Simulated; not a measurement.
**Single-point calculation of TaN**

The run: single-point calculation of TaN (8 atoms in the cell). Method and program: DFT LDA, scalar-relativistic, plane waves, PAW, PAW set soft_1, no spin polarisation.

The structure derives from an entry of the Crystallography Open Database. Figures and captions count atoms from 1; the log counts them from 0 in places.

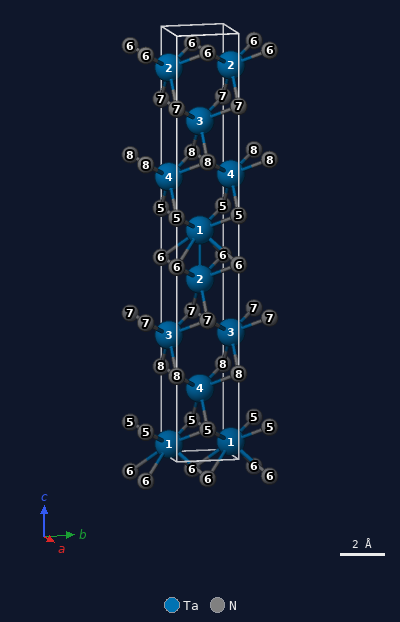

*The structure as given in the input (ball-and-stick view of the cell 2 times as large as that of the calculation, set on its symmetry axes, seen slightly off an axis; bonded neighbours outside the cell are drawn too; atoms are numbered from 1 in the order of the input). An atom can appear more than once, as a periodic image.*

**Summary**

```tsv
quantity	value
outcome	converged
space group (tolerance 0.01 Å)	Amm2 (38)
electrons treated	72
free energy	−40235.2827 eV
Fermi energy	21.522 eV
gap on the k-point mesh	none (metallic)
pressure	12.98 GPa
largest force (length of the vector)	9.186 eV/Å
hardware	2 threads of Arm Neoverse N1, 98 GiB of memory available, shared host
wall time	3.1 min (CPU time 6.1 min)
peak memory	1.1 GiB
```

**Notes**

Warnings of the run: the PAW datasets were made with another functional; the k-point mesh lowers the symmetry that the run can use. Spin–orbit coupling is left out, which matters for Ta.

**The input**
```yaml
crystal:
  lattice:
    - [1.453278144, -2.5171515829, 0.0]
    - [0.0, 0.0, -2.8514389807]
    - [9.2298015849, 3.6507273743, 0.0]
  atoms:
    - { symbol: Ta, position: [0.0299881011, 0.5, 0.9400237979] }
    - { symbol: Ta, position: [-0.0854637007, 0.5, 0.1709274013] }
    - { symbol: Ta, position: [0.2863535666, 0.5, 0.4272928669] }
    - { symbol: Ta, position: [-0.3418291662, 0.5, 0.6836583324] }
    - { symbol: "N", position: [-0.4272843214, 0.0, 0.8545686427] }
    - { symbol: "N", position: [0.4572638769, 0.0, 0.0854722462] }
    - { symbol: "N", position: [-0.1709188559, 0.0, 0.3418377117] }
    - { symbol: "N", position: [0.2008984114, 0.0, 0.5982031772] }
basis:
  ecutwfc: 520.0
kpoints:
  mp_grid: { grid: [15, 15, 5] }
hamiltonian:
  xc: lda
  pseudopotentials: { kind: paw, paw: { folder: soft_1 } }
scf:
  occupations: { method: gaussian, width: 0.15 }
output:
  forces: true
  stress: true
  eigenvalues: true
  write_density: true
  write_potential: true
  elf: true
  volumetric_format: npy
```

Command:
```bash
dft run input.yaml --threads 2 --pin off --max-ram 4096MiB --backend cpu --events-out ev --progress --plain --runs-dir out
```

**What the program printed**
```
Warning: [file] the record states the generating functional pbe (its physics header spells it `PBE`), which answers neither for hamiltonian.xc's functional nor for the lda family's — results may be inconsistent (PPs are generated against a specific XC)
Warning: [file] the record states the generating functional pbe (its physics header spells it `PBE`), which answers neither for hamiltonian.xc's functional nor for the lda family's — results may be inconsistent (PPs are generated against a specific XC)
Warning: crystal.symmetry: narrowed to the stabiliser of the k-point mesh — unitary ops 4 → 2; excluded 2 operations that carry a point of the 15×15×5 mesh (shift [0, 0, 0]) off the mesh (the run samples exactly the mesh kpoints.mp_grid names, as under crystal.symmetry.detect: false, and its converged state has the mesh's symmetry, not the crystal's; ε∞, the Born charges and the force constants of a linear response (`dielectric:` by the response, `phonons.method: dfpt`) are averaged over those of the crystal's operations that the state keeps within a tolerance, where `mesh_tensors`, `unaveraged_element` or `gamma_mean_max_change_ev_ang2` stands beside them; a row that `dielectric.field_direction` solves alone is averaged likewise, with nothing beside; a Γ-centred mesh of equal divisions is mapped onto itself by every operation and keeps the whole group, as does a half-shifted one under kpoints.further_shifts: images)
Engine: dft, aarch64-unknown-linux-gnu
Pseudopotentials: kind: paw
Pseudopotential: Ta, paw, valence charge 13, recommended cutoff 420 eV (normal), [file]
Pseudopotential: N, paw, valence charge 5, recommended cutoff 420 eV (normal), [file]
Functional definition: SPW92
  exchange = slater_x
  correlation = pw_c
Crystal: 8 atoms, lattice volume = 81.375 Å³
Basis set: ecut = 520 eV, 2203 PW (Γ)
Bands: 44, of which v1, the nominal top of the filled ones, is band 36 counted from 1 (35 counted from 0)
Symmetry: 2 space group operations
k-points: 304 of 1125 (time reversal used)
Non-local potential: Ta, projectors of the file, l = 0: 3, l = 1: 2, l = 2: 2, l = 3: 1
Non-local potential: N, projectors of the file, l = 0: 2, l = 1: 2, l = 2: 1
PAW form: soft (Blöchl's): semilocal exchange-correlation on the pseudo side does not see the compensation charge
PAW frozen core: Ta, regenerated for the run's functional, and the local potential with it (the file was generated under x = pbe(κ = 0.804, μ = 0.2195149727645171), c = pbe(β = 0.06672455060314922))
PAW frozen core: N, regenerated for the run's functional, and the local potential with it (the file was generated under x = pbe(κ = 0.804, μ = 0.2195149727645171), c = pbe(β = 0.06672455060314922))
PAW one-centre angular grid: Ta, 590 points (default); XC on 64 Gauss nodes
PAW one-centre angular grid: N, 110 points (default); XC on 64 Gauss nodes
Initial density: superposition of atomic densities (chi_scale 0.1, normalization cell, long waves kept (reshape's long-wave potential 0.09 eV rms))
Initial wavefunctions: pseudopotential atomic-orbital guess
Functional: x = slater, c = lda
SCF iter   1: F=—  HF=-40235.746304 eV  |F-HF|=—  |Δ(HF+E_count)|=         —  Δρ=5.58e-2  dr2=3.03e0  ethr=3.10e-3  ⟨swp⟩=4.4  Hψ=51287  notcnv=0
preconditioner: auto → Kerker (q_TF=auto, 2.673 Å⁻¹)  [metal: Δε(μ)=0.014 eV  Ē_g=9.714 eV  σ=0.150 eV  W_gap=0.05  n_scr=26 (ndim 8)  ℏωp=26.0 eV  f_vac=0.000  D(μ)=1.97/eV (n_scr^D=6)]
SCF iter   2: F=—  HF=-40235.411981 eV  |F-HF|=—  |Δ(HF+E_count)|=   3.34e-1  Δρ=3.13e-2  dr2=7.84e-1  ethr=3.10e-3  ⟨swp⟩=2.0  Hψ=17266  notcnv=0  defer=419
SCF iter   3: F=—  HF=-40235.301266 eV  |F-HF|=—  |Δ(HF+E_count)|=   1.11e-1  Δρ=9.45e-3  dr2=9.18e-2  ethr=1.09e-3  ⟨swp⟩=2.4  Hψ=19387  notcnv=0  defer=583
SCF iter   4: F=—  HF=-40235.284861 eV  |F-HF|=—  |Δ(HF+E_count)|=   1.64e-2  Δρ=2.74e-3  dr2=1.08e-2  ethr=1.28e-4  ⟨swp⟩=2.0  Hψ=18478  notcnv=0  defer=577
SCF iter   5: F=—  HF=-40235.282852 eV  |F-HF|=—  |Δ(HF+E_count)|=   2.01e-3  Δρ=7.92e-4  dr2=1.23e-3  ethr=1.51e-5  ⟨swp⟩=2.3  Hψ=18200  notcnv=0  defer=557
SCF iter   6: F=—  HF=-40235.282687 eV  |F-HF|=—  |Δ(HF+E_count)|=   1.65e-4  Δρ=3.46e-4  dr2=1.88e-4  ethr=1.71e-6  ⟨swp⟩=2.0  Hψ=17617  notcnv=0  defer=553
SCF iter   7: F=—  HF=-40235.282664 eV  |F-HF|=—  |Δ(HF+E_count)|=   2.37e-5  Δρ=1.44e-4  dr2=4.31e-5  ethr=2.61e-7  ⟨swp⟩=2.0  Hψ=18637  notcnv=0  defer=553
SCF iter   8: F=—  HF=-40235.282659 eV  |F-HF|=—  |Δ(HF+E_count)|=   4.83e-6  Δρ=3.59e-5  dr2=2.62e-6  ethr=5.99e-8  ⟨swp⟩=2.0  Hψ=17988  notcnv=0  defer=576
SCF iter   9: F=—  HF=-40235.282658 eV  |F-HF|=—  |Δ(HF+E_count)|=   3.75e-7  Δρ=1.08e-5  dr2=1.63e-7  ethr=3.64e-9  ⟨swp⟩=2.0  Hψ=17143  notcnv=0  defer=576
SCF iter  10: F=-40235.282658 eV  HF=-40235.282658 eV  |F-HF|=1.44e-8  |Δ(HF+E_count)|=   2.23e-8  Δρ=4.13e-6  dr2=1.88e-8  ethr=1.39e-10  ⟨swp⟩=15.8  Hψ=90383  notcnv=0
SCF 1 converged in 10 iterations: F = -40235.282658 eV  dr2 = 1.88e-8
  greatest PAW one-centre occupation: 0.999 electrons in one spin orbital (limit 2), on the Ta atom at site 2 (counted from 0), in its partial waves of l = 0
```

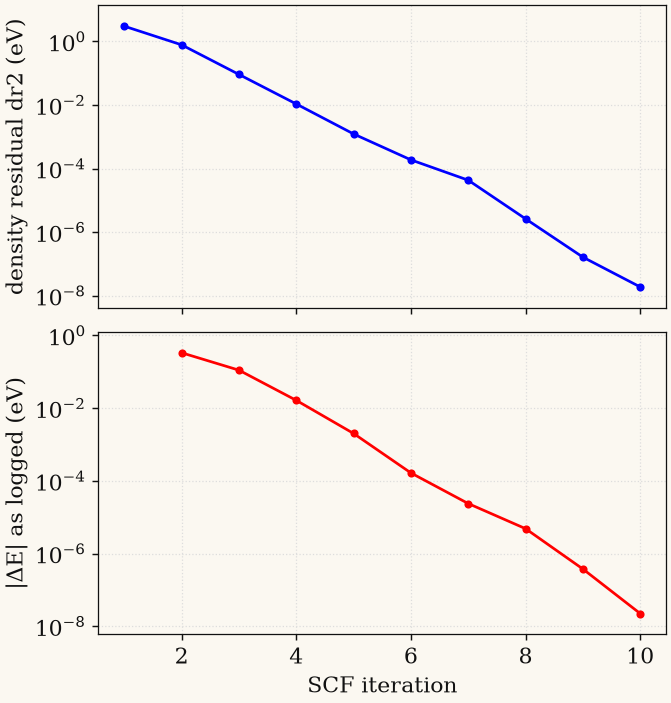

*Convergence of the self-consistent field: density residual dr2 and size of the energy change against the SCF iteration.*

The residual falls at every step.

```
SCF converged after 10 iterations
Free energy (F): -40235.282658 eV
Harris-Foulkes:  -40235.282658 eV  (|F-HF|=1.44e-8)
Internal energy: -40235.255675 eV  (E = F + TS)
E sigma→0 (E₀):  -40235.269167 eV
Entropy (-TS):   -0.026983 eV (-3.373 meV/atom)
Fermi energy:    21.521531 eV
--- Per-component energies (eV) ---
  E_band       = -143.353965
  E_kinetic    = 2116.116694
  E_local      = -2266.486335  (includes V_loc(G=0)·N_el)
  E_nonlocal   = 123.118173
  E_hartree    = 824.897501
  E_xc         = -1520.468818
  E_vxc        = -1250.067700  (∫ρ·V_xc dr)
  E_paw        = -32707.534281  (= ΣΔE_a)
  E_vpaw       = -515.831759  (= ΣTr[D̂ρ^β])
  E_aug_tail   = 0.000029  (compensation charges beyond the density's cutoff)
  E_ewald      = -6806.254802
  E_core_change = 1.356164  (= ΣΔE_core)
  E_smearing   = -0.026983  (= −TS)
  E_closure    = 0.000000  (closes the sum)
  Σ components = -40235.282658   (vs F -40235.282658, Δ=0.00e0)
--- Forces (eV/Å), atoms counted from 1 ---
  atom   1  Ta    -6.79962920    -3.92618989    -0.00000000
  atom   2  Ta     7.95468131     4.59328861     0.00000000
  atom   3  Ta    -0.23011434    -0.13299066    -0.00000000
  atom   4  Ta     0.04854097     0.02778466     0.00000000
  atom   5  N     -2.26803255    -1.30950508    -0.00000000
  atom   6  N      1.11649860     0.64455469     0.00000000
  atom   7  N      0.26411633     0.15230696     0.00000000
  atom   8  N     -0.08605724    -0.04924749    -0.00000000
  max |Σ_I F_I| component: 3.89e-6 eV/Å
--- Stress (GPa, compression-positive) ---
       36.290106      24.862936       0.000000
       24.862936       7.577877      -0.000000
        0.000000      -0.000000      -4.923982
  P = ⅓ Tr σ = 12.9813 GPa (129.813 kbar)
--- Band table (eV; the first three rows and the last of 304) ---
  k-point 0: bands = ["-47.3552", "-47.2062", "-47.0407", "-46.8707", "-15.4180", "-14.0548", "-13.6526", "-13.6199", "-13.6153", "-13.4800", "-13.4693", "-13.3290", "-13.2506", "-13.1640", "-13.0945", "-12.6069", "3.0091", "4.2315", "4.6324", "5.9528", "12.3834", "14.1785", "14.7629", "15.7604", "16.0737", "16.4429", "16.6350", "16.7067", "16.7085", "17.0089", "17.3859", "17.5260", "17.7802", "17.8089", "18.0644", "18.2176", "22.0123", "23.7126", "23.9596", "24.2311", "24.3757", "24.3786", "24.4156", "24.4636"]
  k-point 1: bands = ["-47.3551", "-47.2065", "-47.0404", "-46.8708", "-15.4137", "-14.0987", "-13.6542", "-13.6191", "-13.5601", "-13.4755", "-13.4719", "-13.3264", "-13.2558", "-13.1649", "-13.0922", "-12.6227", "3.0523", "4.0129", "4.8821", "5.8723", "12.4757", "13.8402", "15.1079", "15.8081", "16.0399", "16.4309", "16.4472", "16.6816", "16.7840", "17.1898", "17.3233", "17.4631", "17.7341", "17.8005", "18.0267", "18.2632", "22.0431", "23.8505", "23.9448", "24.1713", "24.3835", "24.4149", "24.4271", "24.5616"]
  k-point 2: bands = ["-47.3549", "-47.2070", "-47.0399", "-46.8710", "-15.4065", "-14.1566", "-13.6567", "-13.6178", "-13.4821", "-13.4760", "-13.4681", "-13.3223", "-13.2643", "-13.1663", "-13.0887", "-12.6504", "3.1447", "3.7693", "5.2278", "5.6682", "12.6930", "13.4171", "15.5360", "15.9429", "15.9942", "16.1846", "16.2902", "16.7372", "16.9271", "17.2025", "17.3435", "17.4050", "17.5840", "17.8242", "17.9444", "18.3511", "22.0631", "23.9242", "24.0967", "24.3320", "24.3439", "24.3968", "24.5280", "24.7192"]
  k-point 303: bands = ["-47.2492", "-47.1059", "-46.9410", "-46.7743", "-15.1240", "-14.4501", "-14.3575", "-14.2855", "-14.1660", "-14.1497", "-13.9687", "-13.9596", "-13.8035", "-13.5128", "-13.3828", "-12.5061", "4.4349", "5.4159", "5.5642", "6.1553", "12.8032", "12.8654", "13.3721", "13.6947", "13.7922", "13.9734", "14.5128", "14.7975", "15.3491", "16.2812", "16.4454", "18.3494", "19.0603", "20.3622", "20.6945", "22.8137", "24.4835", "24.6523", "25.3416", "25.6132", "25.8683", "26.3431", "26.5318", "26.9623"]
```

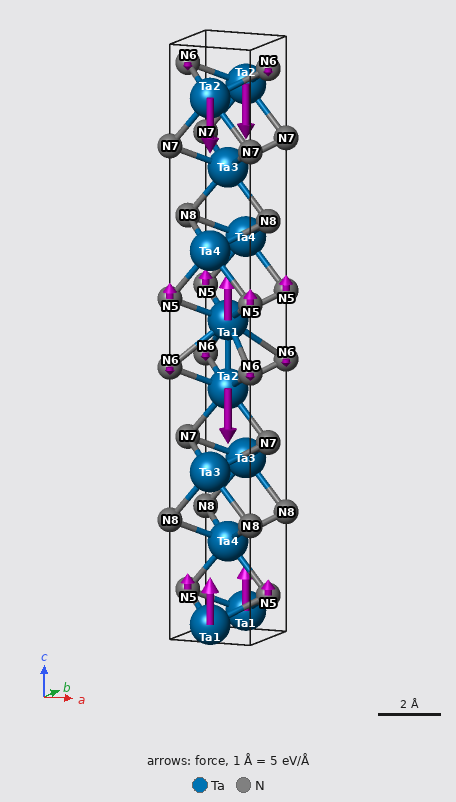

*Forces on the atoms as pink arrows (ball-and-stick view of the cell 2 times as large as that of the calculation, set on its symmetry axes, seen slightly off an axis; atoms are numbered from 1 in the order of the input); the smallest are left out.*

The largest act on Ta2 (9.19 eV/Å); Ta1 (7.85 eV/Å). The geometry is not a stationary point of this energy.

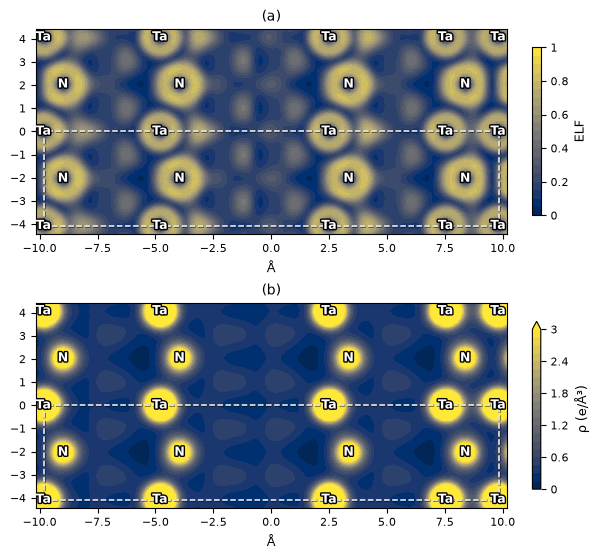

*(a) ELF; (b) valence electron density on the (11̄0) plane of the conventional cell.*

Atoms in the plane: Ta and N. Ta–N (2.20 Å): ρ is about 0.58 e/Å³ halfway; the ELF is about 0.20 at the midpoint (no shared pair; the contact is polar). Ta–Ta (2.27 Å): the density is about 0.93 e/Å³ at the midpoint; the ELF is about 0.35 at the midpoint (no localised pair between them). Ta–N (2.49 Å): the density is about 0.35 e/Å³ at the midpoint; the ELF is about 0.15 at the midpoint (no shared pair; the contact is polar). Away from the nuclei the density in this plane falls to 0.1 e/Å³ at its lowest. The strong features right at Ta lie inside the PAW spheres (semicore, d or f shells) and say nothing about bonding. The fields are those of the smooth PAW valence density.
